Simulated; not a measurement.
# Which axis? Three views of MgZn₇O₈

MgZn₇O₈, trigonal, space group P3m1 (No. 156); a = 6.473 Å and c = 5.203 Å. This is the relaxed structure, by PBEsol.

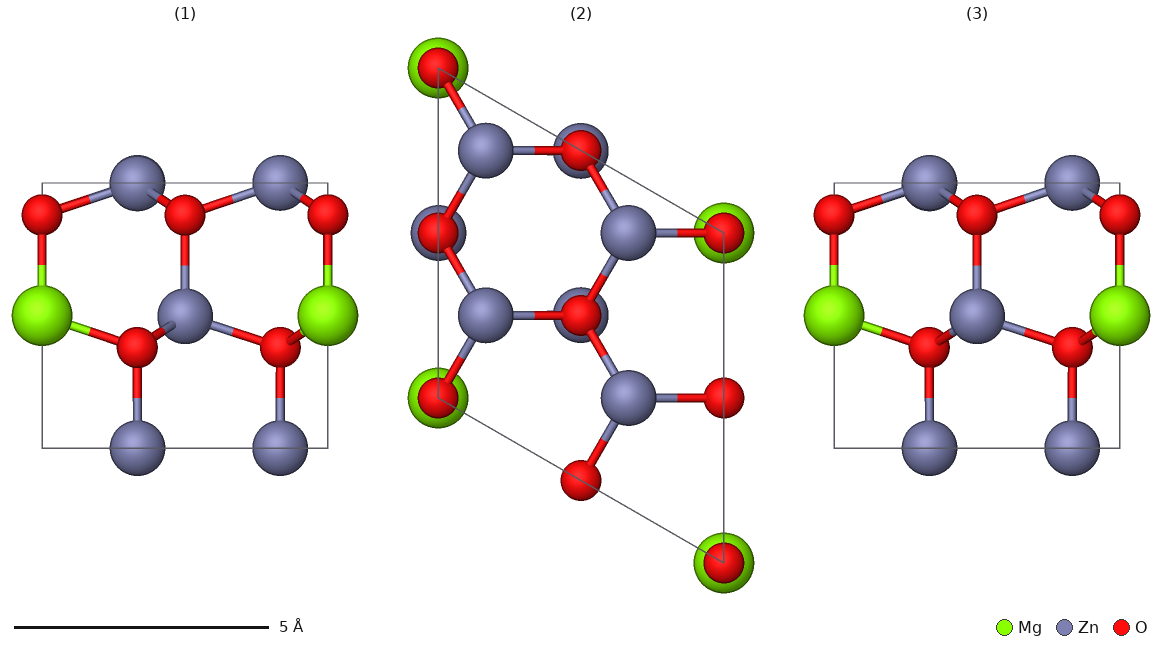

## Read from the plot

1. Which panel looks down c?

## Answers

1. Panel (2). Down c the outline of a hexagonal cell is a rhombus with angles of 60° and 120°, 6.47 Å on a side. The other two show rectangles of 5.61 by 5.20 Å, since a and b make an angle of 120° and so one of them is seen foreshortened.

Atoms that lie behind one another merge in such a view: the 27 balls drawn show at 12 places down a, 12 places down b and 15 places down c.

The structure is taken as given: this run doesn't tell whether it is the form that the compound takes at room conditions.

Run time: 35 s on 4 threads of Arm Neoverse V1, shared host (cell relaxation, PBEsol, MgZn7O8, 16 atoms, k-mesh 5×5×5, cutoff 420 eV).
